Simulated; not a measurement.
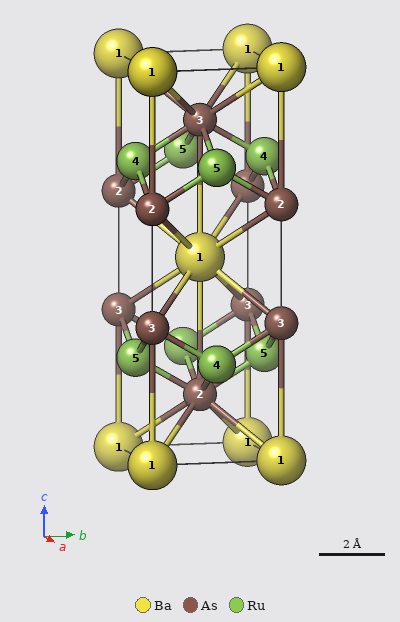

**Figure 1.** The input geometry (ball-and-stick view of the cell 2 times as large as that of the calculation, set on its symmetry axes, seen slightly off an axis; atoms are numbered from 1 in the order of the input).

# Band-structure calculation, with input and output: BaRu$_{2}$As$_{2}$

BaRu$_{2}$As$_{2}$ (I4/mmm, 5 atoms in the cell), computed with DFT r2SCAN, scalar-relativistic, plane waves, PAW, no spin polarisation.

The structure derives from a Materials Project entry. Figures and captions count atoms from 1; the log counts them from 0 in places.

### Input
```yaml
crystal:
  lattice:
    - [-2.081057919, 2.081057919, 6.203286016]
    - [2.081057919, -2.081057919, 6.203286016]
    - [2.081057919, 2.081057919, -6.203286016]
  atoms:
    - { symbol: Ba, position: [0.0, 0.0, 0.0] }
    - { symbol: As, position: [0.6509918718, 0.6509918718, 0.0] }
    - { symbol: As, position: [0.3490081282, 0.3490081282, 0.0] }
    - { symbol: Ru, position: [0.75, 0.25, 0.5] }
    - { symbol: Ru, position: [0.25, 0.75, 0.5] }
basis:
  ecutwfc: 500
kpoints:
  mp_grid: { grid: [12, 12, 12] }
  band_path:
    path:
      - [[0.0, 0.0, 0.0], [0.0, 0.0, 0.5], [0.25, 0.25, 0.25], [0.0, 0.5, 0.0], [0.0, 0.0, 0.0], [0.5, 0.5, -0.5], [0.27813615, 0.72186385, -0.27813615]]
      - [[-0.27813615, 0.27813615, 0.27813615], [0.0, 0.0, 0.0]]
      - [[0.0, 0.0, 0.5], [-0.05627231, 0.05627231, 0.5]]
      - [[0.5, 0.5, -0.05627231], [0.5, 0.5, -0.5]]
    npoints: 14
hamiltonian:
  xc: r2scan
scf:
  occupations: { method: gaussian, width: 0.1 }
  n_extra_bands: 12
output:
  forces: true
  stress: true
  eigenvalues: true
  populations: true
  dos: { projected: true, de: 0.02, nscf_kmesh: { grid: [18, 18, 18] } }
  bader: true
  write_density: true
  write_potential: true
  elf: true
  volumetric_format: npy
```

Launched with:
```bash
dft run input.yaml --threads 2 --pin off --max-ram 5120MiB --backend cpu --events-out ev --progress --plain --runs-dir out
```

### Output
```
scf.n_extra_bands = 12 over 36 filled bands (N_el = 72.0): the run solves 48 bands
Engine: dft, x86_64-unknown-linux-gnu
Pseudopotentials: kind: paw
Pseudopotential: Ba, paw, valence charge 10, recommended cutoff 500 eV (meta_gga), Ba.paw
Pseudopotential: As, paw, valence charge 15, recommended cutoff 500 eV (meta_gga), As.paw
Pseudopotential: Ru, paw, valence charge 16, recommended cutoff 500 eV (meta_gga), Ru.paw
Functional definition: r2SCAN
  parameter k0 = 0.174
  parameter k1 = 0.065
  parameter a1 = 4.9479
  exchange = r2scan_x(k0 = k0, k1 = k1, a1 = a1)
  correlation = r2scan_c
Crystal: 5 atoms, lattice volume = 107.461 Å³
Basis set: ecut = 500 eV, 2751 PW (Γ), exchange–correlation on 216×216×216 points (64 copies of the dense FFT grid, shifted against one another)
Bands: 48, of which v1, the nominal top of the filled ones, is band 36 counted from 1 (35 counted from 0)
Symmetry: 16 space group operations
Space group: I4/mmm (ITA 139), of the structure as read, at distance tolerance 4.8e-5 Å
k-points: 163 of 1728
Non-local potential: Ba, projectors of the file, l = 0: 3, l = 1: 2, l = 2: 2, l = 3: 2
Non-local potential: As, projectors of the file, l = 0: 2, l = 1: 2, l = 2: 3, l = 3: 1
Non-local potential: Ru, projectors of the file, l = 0: 3, l = 1: 2, l = 2: 2, l = 3: 1
PAW form: soft (Blöchl's): semilocal exchange-correlation on the pseudo side does not see the compensation charge
PAW frozen core: Ba, regenerated for the run's functional (the file was generated under x = pbe(κ = 0.804, μ = 0.2195149727645171), c = pbe(β = 0.06672455060314922))
PAW frozen core: As, regenerated for the run's functional (the file was generated under x = pbe(κ = 0.804, μ = 0.2195149727645171), c = pbe(β = 0.06672455060314922))
PAW frozen core: Ru, regenerated for the run's functional (the file was generated under x = pbe(κ = 0.804, μ = 0.2195149727645171), c = pbe(β = 0.06672455060314922))
PAW one-centre angular grid: Ba, 302 points (default); XC on 160 Gauss nodes
PAW one-centre angular grid: As, 590 points (default); XC on 160 Gauss nodes
PAW one-centre angular grid: Ru, 590 points (default); XC on 160 Gauss nodes
Initial density: superposition of atomic densities (neutral atoms: chi_scale 0, normalization atom), corrected by the library's trained network
Initial wavefunctions: pseudopotential atomic-orbital guess
Functional: x = r2scan, c = r2scan; τ floored in thin density (d = 2e-4 eV/Å³)
SCF iter   1: F=—  HF=-27479.067647 eV  |F-HF|=—  |Δ(HF+E_count)|=         —  Δρ=7.21e-3  dr2=1.83e-1  dr2_τ=2.82e-2  ethr=1.77e-3  ⟨swp⟩=8.3  Hψ=34907  notcnv=0  defer=232
preconditioner: auto → Kerker (q_TF=auto, 2.552 Å⁻¹)  [metal: Δε(μ)=0.046 eV  Ē_g=10.128 eV  σ=0.100 eV  W_gap=0.25  n_scr=32 (ndim 8)  ℏωp=20.9 eV  f_vac=0.000  D(μ)=1.37/eV (n_scr^D=2)]
SCF iter   2: F=—  HF=-27479.118926 eV  |F-HF|=—  |Δ(HF+E_count)|=   5.13e-2  Δρ=4.51e-3  dr2=7.24e-2  dr2_τ=1.15e-3  ethr=2.54e-4  ⟨swp⟩=2.1  Hψ=9937  notcnv=0  defer=981
SCF iter   3: F=—  HF=-27479.107466 eV  |F-HF|=—  |Δ(HF+E_count)|=   1.15e-2  Δρ=1.88e-3  dr2=2.34e-2  dr2_τ=3.25e-4  ethr=1.01e-4  ⟨swp⟩=2.2  Hψ=8623  notcnv=0  defer=981
SCF iter   4: F=—  HF=-27479.102115 eV  |F-HF|=—  |Δ(HF+E_count)|=   5.35e-3  Δρ=1.00e-3  dr2=1.95e-3  dr2_τ=3.16e-5  ethr=3.25e-5  ⟨swp⟩=2.0  Hψ=9343  notcnv=0  defer=981
SCF iter   5: F=—  HF=-27479.102003 eV  |F-HF|=—  |Δ(HF+E_count)|=   1.12e-4  Δρ=3.08e-4  dr2=1.41e-4  dr2_τ=6.49e-6  ethr=2.71e-6  ⟨swp⟩=2.0  Hψ=9698  notcnv=0  defer=981
SCF iter   6: F=—  HF=-27479.102045 eV  |F-HF|=—  |Δ(HF+E_count)|=   4.18e-5  Δρ=2.43e-4  dr2=1.28e-4  dr2_τ=1.17e-5  ethr=1.96e-7  ⟨swp⟩=2.0  Hψ=12395  notcnv=0  defer=981
SCF iter   7: F=—  HF=-27479.102028 eV  |F-HF|=—  |Δ(HF+E_count)|=   1.70e-5  Δρ=4.68e-5  dr2=6.01e-6  dr2_τ=8.29e-8  ethr=1.78e-7  ⟨swp⟩=2.0  Hψ=11221  notcnv=0  defer=981
SCF iter   8: F=—  HF=-27479.102033 eV  |F-HF|=—  |Δ(HF+E_count)|=   5.25e-6  Δρ=1.36e-5  dr2=2.63e-7  dr2_τ=1.27e-8  ethr=8.34e-9  ⟨swp⟩=2.0  Hψ=11387  notcnv=0  defer=983
SCF iter   9: F=-27479.102033 eV  HF=-27479.102033 eV  |F-HF|=2.35e-9  |Δ(HF+E_count)|=   1.35e-7  Δρ=4.42e-6  dr2=3.40e-8  dr2_τ=9.46e-10  ethr=1.39e-10  ⟨swp⟩=16.2  Hψ=65008  notcnv=0
SCF 1 converged in 9 iterations: F = -27479.102033 eV  dr2 = 3.40e-8
  greatest PAW one-centre occupation: 0.999 electrons in one spin orbital (limit 2), on the As atom at site 2 (counted from 0), in its partial waves of l = 2
NSCF: frozen V_eff on 130 k-points
NSCF: frozen V_eff on 480 k-points
SCF converged after 9 iterations
Free energy (F): -27479.102033 eV
Harris-Foulkes:  -27479.102033 eV  (|F-HF|=2.35e-9)
Internal energy: -27479.094647 eV  (E = F + TS)
E sigma→0 (E₀):  -27479.098340 eV
Entropy (-TS):   -0.007386 eV (-1.477 meV/atom)
Fermi energy:    13.769642 eV
--- Per-component energies (eV) ---
  E_band       = -819.003294
  E_kinetic    = 1412.394930
  E_local      = -9268.516661  (includes V_loc(G=0)·N_el)
  E_nonlocal   = -591.451979
  E_hartree    = 4244.044614
  E_xc         = -676.135411
  E_vxc        = -853.367206  (∫ρ·V_xc dr)
  E_paw        = -15910.036116  (= ΣΔE_a)
  E_vpaw       = -60.103667  (= ΣTr[D̂ρ^β])
  E_aug_tail   = 0.000162  (compensation charges beyond the density's cutoff)
  E_vtau       = 53.955074  (kinetic-family band-sum trace: ∫τ·v_τ [+ j·A + Jᵃ·Aᵃ] dr)
  E_ewald      = -6685.927874
  E_core_change = -3.466311  (= ΣΔE_core)
  E_smearing   = -0.007386  (= −TS)
  E_closure    = 0.000000  (closes the sum)
  Σ components = -27479.102033   (vs F -27479.102033, Δ=0.00e0)
--- Forces (eV/Å), atoms counted from 1 ---
  atom   1  Ba    -0.00000000     0.00000000     0.00000000
  atom   2  As    -0.00000000    -0.00000000     0.00207749
  atom   3  As     0.00000000    -0.00000000    -0.00207749
  atom   4  Ru    -0.00000000     0.00000000     0.00000000
  atom   5  Ru    -0.00000000     0.00000000     0.00000000
  max |Σ_I F_I| component: 1.95e-18 eV/Å
--- Stress (GPa, compression-positive) ---
       -0.007586       0.000000      -0.000000
        0.000000      -0.007586      -0.000000
        0.000000       0.000000      -0.018909
  P = ⅓ Tr σ = -0.0114 GPa (-0.114 kbar)
--- Band table (eV; the first three rows and the last of 163) ---
  k-point 0: bands = ["-60.6489", "-60.6053", "-30.1111", "-30.1111", "-29.8755", "-29.8755", "-29.8171", "-29.7614", "-22.6475", "-22.6375", "-22.6361", "-22.6361", "-22.6327", "-22.6318", "-22.6318", "-22.6306", "-22.6261", "-22.6223", "-15.3964", "-0.3599", "-0.1022", "-0.1022", "0.9152", "2.3015", "8.0054", "9.0516", "9.0516", "9.2328", "9.8773", "10.5696", "10.5696", "12.5797", "12.7708", "13.5114", "13.7314", "13.7314", "14.3753", "15.0820", "16.6017", "17.0238", "17.0238", "17.4088", "18.3210", "18.6928", "19.3678", "19.4553", "19.4553", "20.1876"]
  k-point 1: bands = ["-60.6474", "-60.6068", "-30.1133", "-30.0940", "-29.8938", "-29.8739", "-29.8150", "-29.7630", "-22.6473", "-22.6377", "-22.6367", "-22.6363", "-22.6326", "-22.6325", "-22.6322", "-22.6303", "-22.6261", "-22.6223", "-15.3913", "-0.3340", "-0.2035", "-0.1328", "1.0755", "2.2909", "8.1397", "8.8988", "9.1316", "9.2568", "10.0108", "10.3498", "10.6373", "12.5313", "12.8007", "13.3449", "13.5421", "13.5554", "14.4413", "15.1224", "16.1364", "17.0666", "17.1823", "17.4414", "18.4712", "18.7964", "19.1201", "19.3551", "19.7170", "20.9349"]
  k-point 2: bands = ["-60.6434", "-60.6107", "-30.1194", "-30.0471", "-29.9435", "-29.8696", "-29.8091", "-29.7674", "-22.6467", "-22.6383", "-22.6381", "-22.6368", "-22.6344", "-22.6334", "-22.6321", "-22.6302", "-22.6261", "-22.6226", "-15.3774", "-0.3802", "-0.2666", "-0.2151", "1.4133", "2.2690", "8.2694", "8.8274", "9.3552", "9.3821", "9.7733", "10.3185", "10.7310", "12.4030", "12.7789", "12.9715", "13.1217", "13.1618", "14.5877", "15.2176", "15.4130", "17.1701", "17.4307", "17.5390", "18.1771", "18.6563", "19.3268", "19.3435", "20.3749", "20.5763"]
  k-point 162: bands = ["-60.6489", "-60.6053", "-30.1111", "-30.1111", "-29.8755", "-29.8755", "-29.8171", "-29.7614", "-22.6475", "-22.6374", "-22.6357", "-22.6357", "-22.6326", "-22.6322", "-22.6322", "-22.6306", "-22.6245", "-22.6239", "-15.3953", "-0.6151", "-0.0981", "-0.0981", "1.6663", "1.8407", "8.0856", "8.9129", "8.9129", "9.0519", "9.8805", "10.6299", "10.6299", "12.1438", "13.5244", "13.6631", "14.0992", "14.0992", "14.3126", "15.0820", "15.5234", "17.1534", "17.1534", "18.2433", "18.5506", "18.6365", "19.1623", "19.1623", "19.4954", "19.7003"]
--- Löwdin populations: 5 sites ---
  site symbol       q [e]
     0     Ba      8.3211
     1     As     15.4166
     2     As     15.4166
     3     Ru     16.0932
     4     Ru     16.0932
  spilling = 0.009158 (of n_electrons = 72.000000)
--- Bader charges: 5 sites ---
  site symbol  charge [e]  shift [e]
     0     Ba      1.3423     0.0000
     1     As     -0.4826     0.0017
     2     As     -0.4827     0.0017
     3     Ru     -0.1885     0.0017
     4     Ru     -0.1885     0.0017
  estimated error of the sums over rays = 8.1e-4 e
```

### File bader_charges.tsv
```
# site	symbol	x_ang	y_ang	z_ang	partial_charge_e	electrons	volume_ang3	relative_density_drop	shared_charge_e	partial_wave_shift_e
# quadrature_error_electrons = 8.1e-4
0	Ba	0.0000	0.0000	0.0000	1.34234	54.65766	26.48	-	1.34234	0.00000
1	As	0.0000	0.0000	8.0766	-0.48261	33.48261	22.01	-	-0.48261	0.00172
2	As	0.0000	0.0000	4.3300	-0.48270	33.48270	22.01	-	-0.48270	0.00172
3	Ru	0.0000	2.0811	3.1016	-0.18851	44.18851	18.48	-	-0.18851	0.00172
4	Ru	2.0811	0.0000	3.1016	-0.18851	44.18851	18.48	-	-0.18851	0.00172
```

### File populations.tsv
```
# site	symbol	l	j	q
# orbitals = lowdin
# n_electrons = 72.000000
# spilling = 0.009158
0	Ba	0_5S	-	1.959177
0	Ba	0_6S	-	0.394340
0	Ba	1_5P	-	5.967533
1	As	0_4S	-	1.645410
1	As	1_4P	-	3.772781
1	As	2_3D	-	9.998399
2	As	0_4S	-	1.645410
2	As	1_4P	-	3.772781
2	As	2_3D	-	9.998399
3	Ru	0_4S	-	1.962623
3	Ru	0_5S	-	0.545945
3	Ru	1_4P	-	5.989618
3	Ru	2_4D	-	7.594998
4	Ru	0_4S	-	1.962623
4	Ru	0_5S	-	0.545945
4	Ru	1_4P	-	5.989618
4	Ru	2_4D	-	7.594998
```

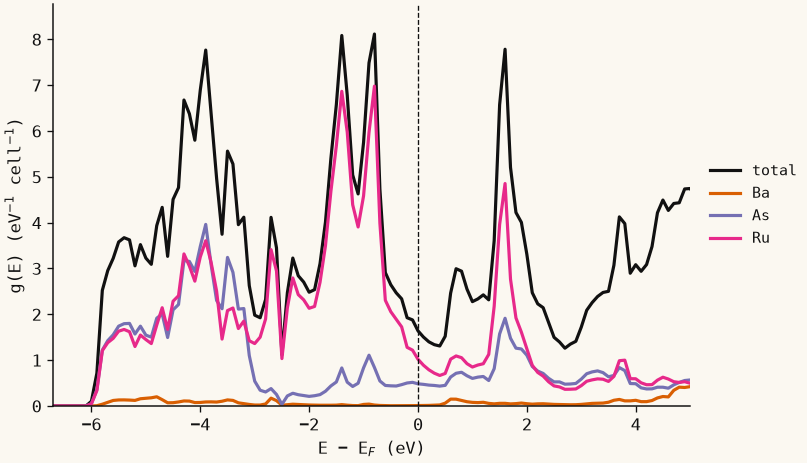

**Figure 2.** Density of states (projected on Löwdin-orthogonalised atomic shells), with energies from the Fermi level. There are states at the Fermi level: a metal at this level of theory.

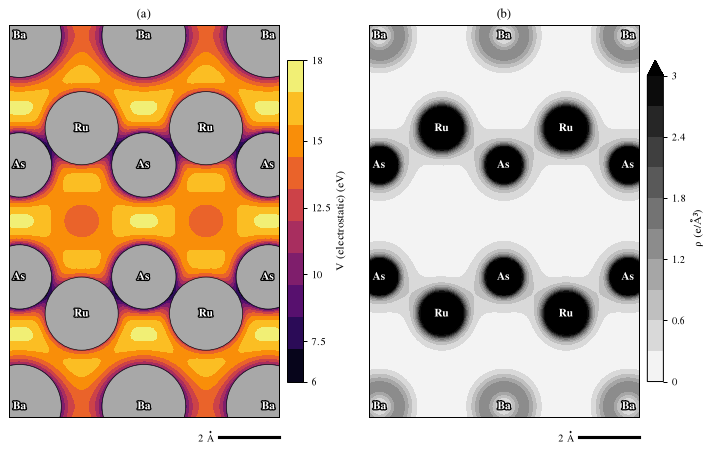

**Figure 3.** (a) electrostatic potential (local pseudopotential plus Hartree) felt by an electron; (b) valence pseudo-density on the (010) plane of the conventional cell. Grey discs, where drawn, cover atomic cores. As–Ru (2.42 Å): ρ at the midpoint is about 0.6 e/Å³. Away from the nuclei the density in this plane falls to 0.03 e/Å³ at its lowest. Outside the cores the potential energy rises away from the atoms and is highest about 1.9 Å from the nearest atoms; outside the discs it spans about 11 eV, and its zero is arbitrary. Core electrons are frozen (PAW), so the fields are smoothed inside the atomic spheres.

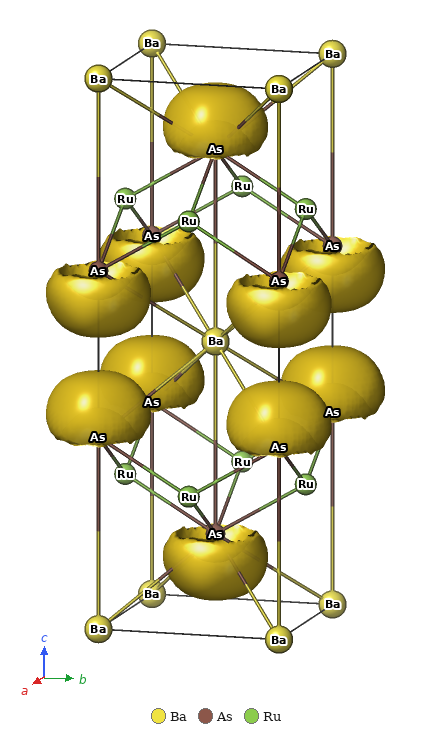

**Figure 4.** Isosurface of the ELF at 0.6 (yellow), seen slightly off an axis. Core shells and regions of very low density are left out. Sticks mark near contacts. The outline is the cell set on symmetry axes. Profiles from the grid: As–Ru (2.42 Å): the ELF is about 0.40 at the midpoint. Ba–As (3.49 Å): the ELF peaks at about 0.65 in the valence shell of As, 1.0 Å from its nucleus, and drops to about 0.05 between the two atoms; a polar contact without a shared pair, in a metal.

### Key numbers

- outcome: converged
- space group (tolerance 0.01 Å): I4/mmm (139)
- electrons treated: 72
- free energy: −27479.1020 eV
- Fermi energy: 13.770 eV
- gap on the k-point mesh: none (metallic)
- pressure: −0.01 GPa
- largest force (length of the vector): 0.002 eV/Å
- hardware: 2 threads of Intel Xeon @ 2.50GHz (Skylake/Cascade Lake), 189 GiB of memory available, shared host
- wall time: 6.3 min (CPU time 12 min)
- peak memory: 2.3 GiB
